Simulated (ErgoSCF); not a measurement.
# SPZ81/6-31G(d) (spherical functions) run of C2H5F (SMILES CCF)

Aim: the energy change on altering one bond length of C2H5F at SPZ81/6-31G* (spherical functions), from 2 runs. 

Program for the calculation: ErgoSCF 3.8.

8 further runs of the same task are left out: 4 that didn't finish, 4 set aside as unsound or not needed.

**Experimental background.**

From NIST CCCBDB, for the gas: dipole moment 1.96 D.

The results are compared with them further down.

### Step 1. The structure to begin with

The species is C2H5F (8 atoms), meant as a singlet with charge 0. SMILES: `CCF`. The shape is that of a PBE0-D4/def2-TZVP optimisation.

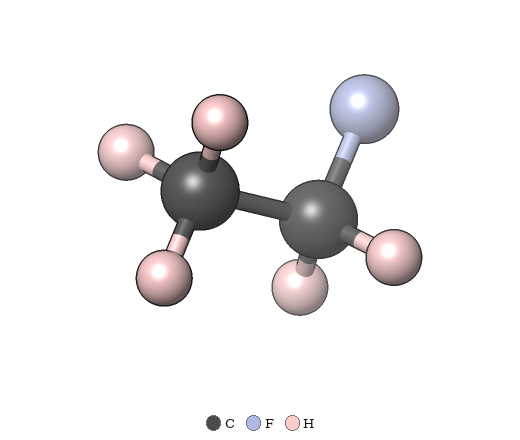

Viewed from a chosen angle; carbon dark grey, fluorine light blue, hydrogen pink.

### Step 2. A single-point energy at SPZ81/6-31G(d) (spherical functions)

geom.xyz reads:

```xyz
8
C2H5F
C     -0.431700     0.566900    -0.264600
C      0.378400    -0.599100     0.230500
F      1.663300    -0.186400     0.546500
H     -1.443900     0.237400    -0.512600
H      0.018600     0.998500    -1.160400
H     -0.500300     1.343000     0.499800
H      0.464000    -1.381500    -0.529800
H     -0.056300    -1.036000     1.134800
```

ergo.in reads:

```
set_nthreads(1)
basis = "6-31G*"
tmpdir = "."
scf.output_mulliken_pop = 1
scf.max_number_of_iterations = 150
XC.type = "HiCu"
molecule "geom.xyz"
run "Combine slater=1 pz81=1"
```

The basis set 6-31G* is read from a file made from the Basis Set Exchange's data (not shown).

Launch:

```
$ ergo ergo.in
```

What it wrote, shortened:

```text
[...]
INDF Weighted mixed functional:
[...]
INSC Energy   1 =        -83.40365281571
[...]
INDE PURIFICATION CONVERGED after 45 iterations
[...]
INDE PURIFICATION CONVERGED after 35 iterations
[...]
INDE PURIFICATION CONVERGED after 27 iterations
[...]
INDE PURIFICATION CONVERGED after 27 iterations
[...]
INDE E(LUMO) - E(HOMO) <=          0.38403702842 =         10.45017996300 eV
[...]
INSC Energy  26 =       -177.63468546228  ( diff     -0.000000000000398 )
[...]
RESC CONVERGED after  26 iterations.
RESC FINAL ENERGY:       -177.63468546228
[...]
INSC SCF: dipole_moment_x [atomic units] =      -0.60969936
INSC SCF: dipole_moment_y [atomic units] =      -0.11258930
INSC SCF: dipole_moment_z [atomic units] =      -0.16721832
[...]
```

It took 15 s on 1 thread of Intel Xeon 6975P-C (Granite Rapids), shared host; peak memory 0.27 GiB.

### Step 3. The distorted shape, same level

mol.xyz reads:

```xyz
8

C     -0.077461     0.682215    -0.177808
C      0.732639    -0.483785     0.317292
F      2.017539    -0.071085     0.633292
H     -1.443900     0.237400    -0.512600
H      0.372839     1.113815    -1.073608
H     -0.146061     1.458315     0.586592
H      0.818239    -1.266185    -0.443008
H      0.297939    -0.920685     1.221592
```

ergo.in reads:

```
set_nthreads(1)
scf.max_number_of_iterations = 150
basis = "6-31G*"
tmpdir = "."
charge = 0
spin_polarization = 0
XC.type = "HiCu"
scf.output_mulliken_pop = 1
molecule "mol.xyz"
run "Combine slater=1 pz81=1"
```

The basis set 6-31G* is read from a file made from the Basis Set Exchange's data (not shown).

Launch:

```
$ ergo ergo.in
```

What it wrote, shortened:

```text
[...]
INDF Weighted mixed functional:
[...]
INSC Energy   1 =        -83.24517186255
[...]
INDE PURIFICATION CONVERGED after 35 iterations
[...]
INDE PURIFICATION CONVERGED after 37 iterations
[...]
INDE PURIFICATION CONVERGED after 29 iterations
[...]
INDE PURIFICATION CONVERGED after 29 iterations
[...]
INDE E(LUMO) - E(HOMO) <=          0.32303724014 =          8.79029115524 eV
[...]
INSC Energy  21 =       -177.59256353565  ( diff     -0.000000000939337 )
[...]
RESC CONVERGED after  21 iterations.
RESC FINAL ENERGY:       -177.59256353565
[...]
INSC SCF: dipole_moment_x [atomic units] =      -0.49828240
INSC SCF: dipole_moment_y [atomic units] =      -0.09097572
INSC SCF: dipole_moment_z [atomic units] =      -0.13686310
[...]
```

Run time: 14 s. Hardware: 1 thread of Intel Xeon 6975P-C (Granite Rapids), shared host; peak memory 0.27 GiB.

### Step 4. What came out

Level: SPZ81/6-31G* (spherical functions).

| quantity | value |
| --- | --- |
| first shape: total energy | -177.63469 Eh |
| first shape: dipole moment | 1.63 D |
| distorted shape: total energy | -177.59256 Eh |
| distorted shape: dipole moment | 1.33 D |
| energy change with the C1–H4 bond stretched from 1.093 to 1.476 Å | 1.146 eV |

With the C1–H4 bond stretched from 1.093 to 1.476 Å the energy rises by 1.15 eV (111 kJ/mol). The first shape isn't relaxed at this level, so the change isn't measured from a minimum. Mulliken charges (first shape) run from -0.57 on C1 to +0.19 on H6. The measured dipole moment is 1.96 D (NIST CCCBDB); the computed value is 0.33 D (17 %) too low. Mulliken charges (distorted shape) run from -0.49 on C1 to +0.20 on H6; they depend strongly on the basis.
